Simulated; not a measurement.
**InSb: single-point calculation**

- system: InSb (Pmm2, 2 atoms in the cell)
- method: DFT, PBEsol, plane waves, PAW, spin-polarised

The structure derives from an entry of the Crystallography Open Database. Figures and captions count atoms from 1; the log counts them from 0 in places.

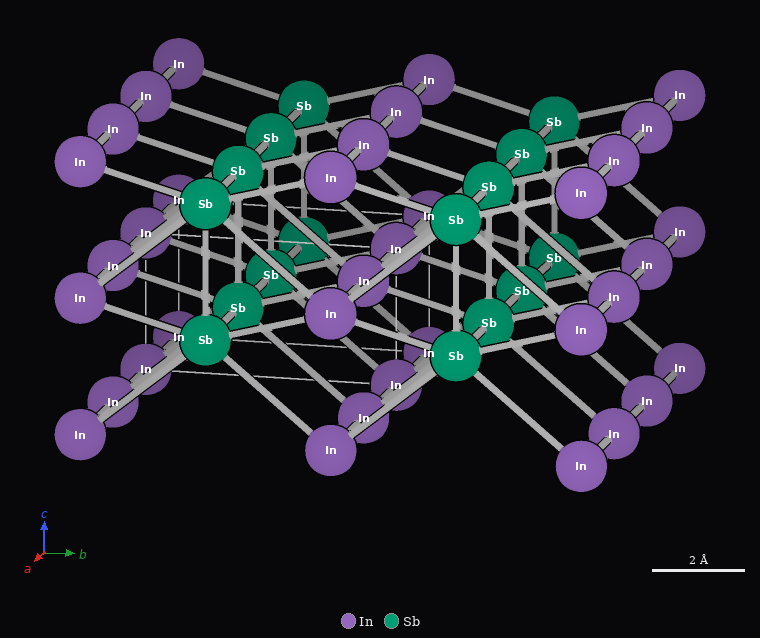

Fig. 1: The structure as given in the input (ball-and-stick view of the cell of the calculation, repeated 3 × 2 × 2, seen slightly off an axis). An atom can appear more than once, as a periodic image.

The input:
```yaml
crystal:
  lattice:
    - [2.919, 0.0, 0.0]
    - [0.0, 5.618, 0.0]
    - [0.0, 0.0, 3.066]
  atoms:
    - { symbol: In, position: [0.0, 0.0, 0.0] }
    - { symbol: Sb, position: [0.0, 0.5, 0.75] }
kpoints:
  mp_grid: { grid: [14, 7, 13] }
  band_path:
    path:
      - [0.0, 0.0, 0.0]
      - [0.5, 0.0, 0.0]
      - [0.5, 0.5, 0.0]
      - [0.0, 0.5, 0.0]
      - [0.0, 0.0, 0.0]
      - [0.0, 0.0, 0.5]
      - [0.5, 0.0, 0.5]
      - [0.5, 0.5, 0.5]
      - [0.0, 0.5, 0.5]
    npoints: 5
scf:
  occupations: { method: fermi_dirac, width: 0.08 }
hamiltonian:
  xc: pbesol
  pseudopotentials: { kind: paw }
output:
  forces: true
  stress: true
  eigenvalues: true
  efg: { contact_densities: true }
  write_density: true
  write_potential: true
  elf: true
  volumetric_format: npy
basis:
  ecutrho_ratio: 12
magnetization:
  spin_polarized: true
```

Launched with:
```bash
dft run input.yaml --threads 1 --pin off --max-ram 2048MiB --backend cpu --events-out ev --progress --plain --runs-dir out
```

Output:
```
In, Sb: output.efg is read without spin–orbit coupling, which moves field gradients at and beside such atoms by some per cent and up to a factor of two; PAW files take it under magnetization.noncollinear and magnetization.spin_orbit
Engine: dft, x86_64-unknown-linux-gnu
Pseudopotentials: kind: paw
Pseudopotential: In, paw, valence charge 13, recommended cutoff 420 eV (normal), In.paw
Pseudopotential: Sb, paw, valence charge 15, recommended cutoff 420 eV (normal), Sb.paw
Functional definition: PBEsol
  exchange = pbesol_x
  correlation = pbesol_c
Crystal: 2 atoms, lattice volume = 50.279 Å³
Basis set: ecut = 420 eV, 977 PW (Γ), exchange–correlation on 72×144×72 points (8 copies of the dense FFT grid, shifted against one another)
Bands: 18, of which v1, the nominal top of the filled ones, is band 14 counted from 1 (13 counted from 0)
Symmetry: 4 space group operations
Space group: Pmm2 (ITA 25), of the structure as read, at distance tolerance 3.7e-5 Å
k-points: 224 of 1274 (time reversal used)
Non-local potential: In, projectors of the file, l = 0: 2, l = 1: 2, l = 2: 2, l = 3: 2
Non-local potential: Sb, projectors of the file, l = 0: 2, l = 1: 2, l = 2: 2, l = 3: 2
PAW form: soft (Blöchl's): semilocal exchange-correlation on the pseudo side does not see the compensation charge
PAW frozen core: In, regenerated for the run's functional, and the local potential with it (the file was generated under x = pbe(κ = 0.804, μ = 0.2195149727645171), c = pbe(β = 0.06672455060314922))
PAW frozen core: Sb, regenerated for the run's functional, and the local potential with it (the file was generated under x = pbe(κ = 0.804, μ = 0.2195149727645171), c = pbe(β = 0.06672455060314922))
PAW one-centre angular grid: In, 590 points (default); XC on 64 Gauss nodes
PAW one-centre angular grid: Sb, 590 points (default); XC on 64 Gauss nodes
Initial density: superposition of atomic densities (chi_scale 0.1, normalization cell, long waves kept (reshape's long-wave potential 0.02 eV rms))
Initial wavefunctions: pseudopotential atomic-orbital guess
Functional: x = pbesol(κ = 0.804, μ = 0.12345679012345678), c = pbesol(β = 0.046)
SCF iter   1: F=—  HF=-11933.543774 eV  |F-HF|=—  |Δ(HF+E_count)|=         —  Δρ=1.20e-2 (↑1.20e-2 ↓1.20e-2)  dr2=1.06e0  dr2_m=0.00e0  M=0.000 μB ∫|m|=0.000 μB  β_m=0.30  ethr=3.10e-3  ⟨swp⟩=5.5  Hψ=20238  notcnv=0
preconditioner: auto → Kerker (q_TF=auto, 2.475 Å⁻¹)  [metal: Δε(μ)=0.012 eV  Ē_g=14.638 eV  σ=0.080 eV  W_gap=0.04  n_scr=16 (ndim 8)  ℏωp=22.2 eV  f_vac=0.000  D(μ)=0.94/eV (n_scr^D=2)]
spin=Collinear: Kerker preconditioning applied to the charge; magnetization (m = ρ↑ − ρ↓) channel mixes plain (no charge-response kernel on spin).
SCF iter   2: F=—  HF=-11932.392025 eV  |F-HF|=—  |Δ(HF+E_count)|=    1.15e0  Δρ=1.76e-2 (↑1.73e-2 ↓1.76e-2)  dr2=6.46e-1  dr2_m=1.04e-1  M=1.400 μB ∫|m|=1.400 μB  ethr=3.10e-3  ⟨swp⟩=1.1  Hψ=5841  notcnv=0  defer=2
Mixer restart at iter 2: flushing history
SCF iter   3: F=—  HF=-11933.272084 eV  |F-HF|=—  |Δ(HF+E_count)|=         —  Δρ=1.57e-2 (↑1.57e-2 ↓1.48e-2)  dr2=6.41e-1  dr2_m=6.83e-2  M=0.271 μB ∫|m|=0.285 μB  β_m=0.30  ethr=2.31e-3  ⟨swp⟩=3.1  Hψ=17839  notcnv=0  defer=27
SCF iter   4: F=—  HF=-11933.284852 eV  |F-HF|=—  |Δ(HF+E_count)|=   1.28e-2  Δρ=1.19e-2 (↑1.19e-2 ↓1.14e-2)  dr2=4.22e-1  dr2_m=3.82e-2  M=0.216 μB ∫|m|=0.228 μB  β_m=0.65  ethr=2.29e-3  ⟨swp⟩=1.2  Hψ=9933  notcnv=0  defer=22
SCF iter   5: F=—  HF=-11933.277718 eV  |F-HF|=—  |Δ(HF+E_count)|=   7.13e-3  Δρ=1.35e-3 (↑1.35e-3 ↓1.27e-3)  dr2=5.75e-3  dr2_m=3.15e-4  M=-0.000 μB ∫|m|=0.009 μB  β_m=0.75  ethr=1.51e-3  ⟨swp⟩=2.5  Hψ=11336  notcnv=0  defer=25
Mixer restart at iter 5: flushing history
SCF iter   6: F=—  HF=-11933.277692 eV  |F-HF|=—  |Δ(HF+E_count)|=         —  Δρ=4.89e-4 (↑4.89e-4 ↓4.89e-4)  dr2=9.24e-4  dr2_m=0.00e0  M=0.000 μB ∫|m|=0.000 μB  β_m=0.75  ethr=2.05e-5  ⟨swp⟩=5.9  Hψ=15963  notcnv=0  defer=9
SCF iter   7: F=—  HF=-11933.277614 eV  |F-HF|=—  |Δ(HF+E_count)|=   7.81e-5  Δρ=2.87e-4 (↑2.87e-4 ↓2.87e-4)  dr2=3.63e-4  dr2_m=0.00e0  M=0.000 μB ∫|m|=0.000 μB  β_m=0.79  ethr=3.30e-6  ⟨swp⟩=1.0  Hψ=5827  notcnv=0  defer=9
SCF iter   8: F=—  HF=-11933.277561 eV  |F-HF|=—  |Δ(HF+E_count)|=   5.35e-5  Δρ=3.97e-5 (↑3.97e-5 ↓3.97e-5)  dr2=8.99e-6  dr2_m=0.00e0  M=0.000 μB ∫|m|=0.000 μB  β_m=0.87  ethr=1.30e-6  ⟨swp⟩=1.8  Hψ=4416  notcnv=0  defer=9
SCF iter   9: F=—  HF=-11933.277561 eV  |F-HF|=—  |Δ(HF+E_count)|=   3.66e-8  Δρ=1.16e-5 (↑1.16e-5 ↓1.16e-5)  dr2=2.58e-7  dr2_m=0.00e0  M=0.000 μB ∫|m|=0.000 μB  β_m=0.93  ethr=3.21e-8  ⟨swp⟩=2.0  Hψ=4963  notcnv=0  defer=9
SCF iter  10: F=-11933.277561 eV  HF=-11933.277561 eV  |F-HF|=1.28e-9  |Δ(HF+E_count)|=   9.51e-9  Δρ=2.31e-6 (↑2.31e-6 ↓2.31e-6)  dr2=9.28e-9  dr2_m=0.00e0  M=0.000 μB ∫|m|=0.000 μB  ethr=3.57e-10  ⟨swp⟩=9.5  Hψ=27057  notcnv=0
SCF 1 converged in 10 iterations: F = -11933.277561 eV  dr2 = 9.28e-9
  greatest PAW one-centre occupation: 0.997 electrons in one spin orbital (limit 2), on the Sb atom at site 1 (counted from 0), in its partial waves of l = 2
```

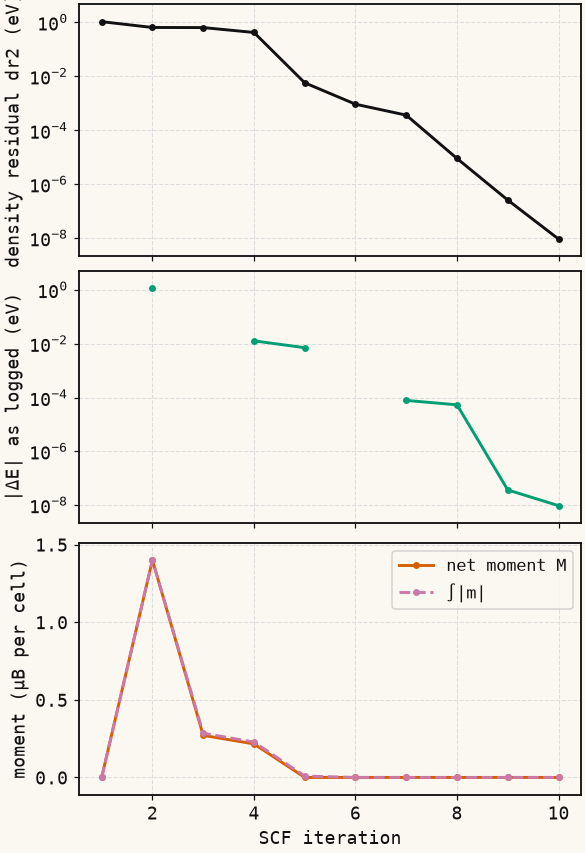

Fig. 2: Convergence of the self-consistent field: density residual dr2, size of the energy change and magnetic moment against the SCF iteration. The residual falls at every step. The net moment starts and ends at 0.0 μB per cell, with excursions between 0.0 and 1.4 on the way, and ∫|m| falls to zero.

```
NSCF: frozen V_eff on 41 k-points
SCF converged after 10 iterations
Magnetization: 0.0000 μB (14.0000 up, 14.0000 down)
Absolute magnetization: 0.0000 μB (∫|ρ↑−ρ↓|)
Spin contamination: 0.0000 ħ² per cell (⟨S²⟩ above its minimum at these occupations)
Per-site moments (μB) at R_I (Å): [(0.0, 1.2010767005099268), (0.0, 1.2010767005099268)]
Free energy (F): -11933.277561 eV
Harris-Foulkes:  -11933.277561 eV  (|F-HF|=1.28e-9)
Internal energy: -11933.254378 eV  (E = F + TS)
E sigma→0 (E₀):  -11933.265969 eV
Entropy (-TS):   -0.023183 eV (-11.591 meV/atom)
Fermi energy:    11.502569 eV
--- Per-component energies (eV) ---
  E_band       = -153.546345
  E_kinetic    = 452.903870
  E_local      = -2529.442889  (includes V_loc(G=0)·N_el)
  E_nonlocal   = 731.960728
  E_hartree    = 1092.252972
  E_xc         = -353.113377
  E_vxc        = -199.217635  (∫ρ·V_xc dr)
  E_paw        = -8582.032413  (= ΣΔE_a)
  E_vpaw       = -794.258838  (= ΣTr[D̂ρ^β])
  E_aug_tail   = 0.000000  (compensation charges beyond the density's cutoff)
  E_ewald      = -2746.351028
  E_core_change = 0.567760  (= ΣΔE_core)
  E_smearing   = -0.023183  (= −TS)
  E_closure    = -0.000000  (closes the sum)
  Σ components = -11933.277561   (vs F -11933.277561, Δ=0.00e0)
--- Forces (eV/Å), atoms counted from 1 ---
  atom   1  In     0.00000000     0.00000000     0.18931252
  atom   2  Sb     0.00000000     0.00000000    -0.18930986
  max |Σ_I F_I| component: 2.66e-6 eV/Å
--- Stress (GPa, compression-positive) ---
        7.121124       0.000000       0.000000
        0.000000       8.884276       0.000000
        0.000000       0.000000       3.151627
  P = ⅓ Tr σ = 6.3857 GPa (63.857 kbar)
--- PAW observables at the nuclei: V_zz in 10²¹ V/m², potentials from the cell's mean, atoms counted from 1 ---
  atom   1  In V_zz =    -5.228384   η = 0.9987   by run symmetry: allowed
            electrostatic potential = -7941.572278 V   contact ρ = 1131405.438024 e/Å³   contact ρ_s (e/Å³): all electrons +0.000000, valence +0.000000
  atom   2  Sb V_zz =   -10.575952   η = 0.2254   by run symmetry: allowed
            electrostatic potential = -8412.013757 V   contact ρ = 1348186.870709 e/Å³   contact ρ_s (e/Å³): all electrons +0.000000, valence +0.000000
--- Band table (eV; the first three rows and the last of 448) ---
  k-point 0 ↑: bands = ["-17.7845", "-17.6252", "-17.5291", "-17.5122", "-17.5106", "-3.5391", "-3.3363", "-2.8834", "-2.7897", "-2.6829", "-1.0071", "4.7458", "6.1556", "15.1813", "16.4927", "17.9115", "18.6562", "20.5106"]
  k-point 1 ↑: bands = ["-17.7790", "-17.6201", "-17.5326", "-17.5150", "-17.5103", "-3.5254", "-3.3152", "-2.9001", "-2.7886", "-2.6933", "-0.9155", "4.8335", "6.2583", "13.9413", "16.5884", "18.3888", "18.6027", "20.4770"]
  k-point 2 ↑: bands = ["-17.7653", "-17.6042", "-17.5422", "-17.5228", "-17.5096", "-3.4940", "-3.2507", "-2.9458", "-2.7854", "-2.7219", "-0.6414", "5.0973", "6.5596", "11.9555", "16.8681", "17.1326", "18.0769", "20.5397"]
  k-point 223 ↓: bands = ["-17.6637", "-17.6001", "-17.5778", "-17.5025", "-17.4154", "-3.2749", "-3.1224", "-3.0930", "-2.8826", "-2.4494", "5.3647", "8.0301", "8.6681", "9.5706", "11.3604", "11.8890", "14.1853", "15.8134"]
```

File v_z.tsv:
```
# z_ang	v_es[eV]	v_tot_up[eV]	v_tot_dn[eV]
# format = dft-planar-average/11
# xc	pbesol
# density_cutoff_ev	5040
# datasets	In=:simpson_from_first_knot:soft:shift=-803670	Sb=:simpson_from_first_knot:soft:shift=-1269804
# lattice	2.919000000	0.000000000	0.000000000
# lattice	0.000000000	5.618000000	0.000000000
# lattice	0.000000000	0.000000000	3.066000000
# sites	2
# site	49	0.000000000	0.000000000	0.000000000
# site	51	0.000000000	2.809000000	2.299500000
0.000000	1.804179e0	-1.063148e1	-1.063148e1
0.085167	2.598684e0	-9.550454e0	-9.550454e0
0.170333	3.499343e0	-8.315750e0	-8.315750e0
0.255500	4.456494e0	-6.980878e0	-6.980878e0
0.340667	5.432985e0	-5.593042e0	-5.593042e0
0.425833	6.413568e0	-4.179132e0	-4.179132e0
0.511000	7.400137e0	-2.752582e0	-2.752582e0
0.596167	8.389695e0	-1.334253e0	-1.334253e0
0.681333	9.356566e0	3.253834e-2	3.253834e-2
0.766500	1.025636e1	1.287408e0	1.287408e0
0.851667	1.103210e1	2.356849e0	2.356849e0
0.936833	1.162238e1	3.166088e0	3.166088e0
1.022000	1.198379e1	3.665930e0	3.665930e0
1.107167	1.211042e1	3.849793e0	3.849793e0
1.192333	1.202020e1	3.736676e0	3.736676e0
1.277500	1.172380e1	3.342769e0	3.342769e0
1.362667	1.124028e1	2.698489e0	2.698489e0
1.447833	1.061498e1	1.863365e0	1.863365e0
1.533000	9.905671e0	9.033039e-1	9.033039e-1
1.618167	9.165847e0	-1.232944e-1	-1.232944e-1
1.703333	8.432107e0	-1.172894e0	-1.172894e0
1.788500	7.723014e0	-2.219289e0	-2.219289e0
1.873667	7.041181e0	-3.252651e0	-3.252651e0
1.958833	6.377823e0	-4.275098e0	-4.275098e0
2.044000	5.700947e0	-5.309456e0	-5.309456e0
2.129167	4.963923e0	-6.395113e0	-6.395113e0
2.214333	4.156370e0	-7.541688e0	-7.541688e0
2.299500	3.314363e0	-8.713498e0	-8.713498e0
2.384667	2.496064e0	-9.842100e0	-9.842100e0
2.469833	1.759837e0	-1.084877e1	-1.084877e1
2.555000	1.155824e0	-1.166238e1	-1.166238e1
2.640167	7.247970e-1	-1.222694e1	-1.222694e1
2.725333	4.978304e-1	-1.250333e1	-1.250333e1
2.810500	4.943266e-1	-1.247173e1	-1.247173e1
2.895667	7.198814e-1	-1.213304e1	-1.213304e1
2.980833	1.164840e0	-1.150787e1	-1.150787e1
```

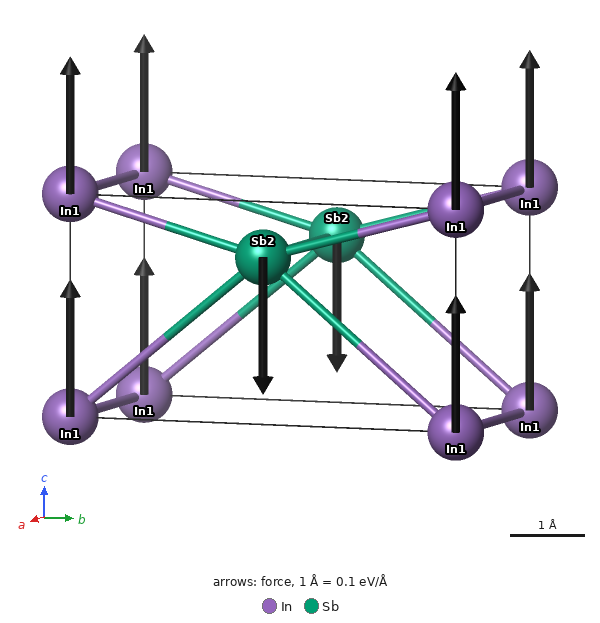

Fig. 3: Forces on the atoms as black arrows (ball-and-stick view of the cell of the calculation, seen slightly off an axis; atoms are numbered from 1 in the order of the input). The largest act on In1 (0.19 eV/Å); Sb2 (0.19 eV/Å). The geometry is not a stationary point of this energy.

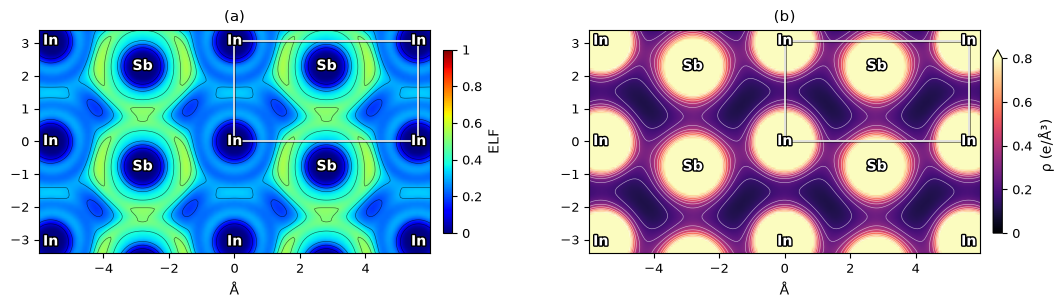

Fig. 4: (a) ELF; (b) valence pseudo-density on the (100) plane of the conventional cell. The section cuts through In and Sb sites. In–Sb (2.91 Å): ρ at the midpoint is about 0.29 e/Å³; the ELF is about 0.50 at the midpoint, as expected for metallic bonding. Sb–Sb (3.07 Å): ρ is about 0.26 e/Å³ halfway; the ELF is about 0.50 at the midpoint (metallic bonding. Away from the nuclei the density in this plane falls to 0.1 e/Å³ at its lowest. The fields are those of the smooth PAW valence density.

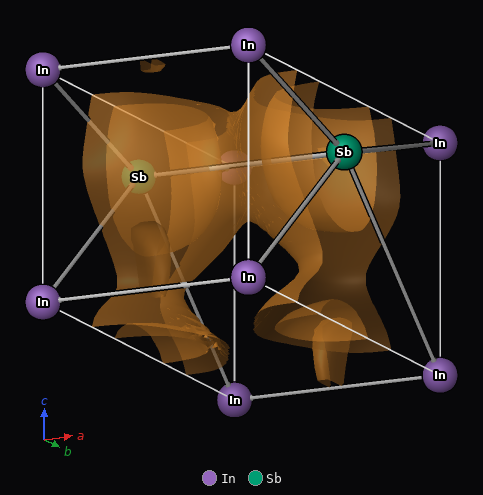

Fig. 5: Isosurface of the ELF at 0.4 (orange), seen at an oblique angle. Only the valence region is drawn (cores and ρ < 0.01 e/Å³ removed). Sticks mark near contacts. The outline is the cell set on symmetry axes. Along the contacts the grid gives the following. In–In (2.92 Å): the ELF is about 0.40 at the midpoint, as expected for nearly free electrons, as in a simple metal.

Summary:

```csv
quantity,value
outcome,converged
space group (tolerance 0.01 Å),Pmm2 (25)
electrons treated,28
free energy,−11933.2776 eV
Fermi energy,11.503 eV
net moment of the cell,0.00 μB
integrated absolute moment,0.00 μB
pressure,6.39 GPa
largest force (length of the vector),0.189 eV/Å
hardware,"1 thread of Intel Xeon (Granite Rapids), 32 GiB of memory available, shared host"
wall time,22 s
peak memory,0.83 GiB
```

Settings chosen away from the usual ones: basis.ecutrho_ratio = 12, magnetization = {"spin_polarized": true}. The program warns: the field gradients leave out spin–orbit coupling; spin is on but no starting moments are given; the state was not tested for a lower one.
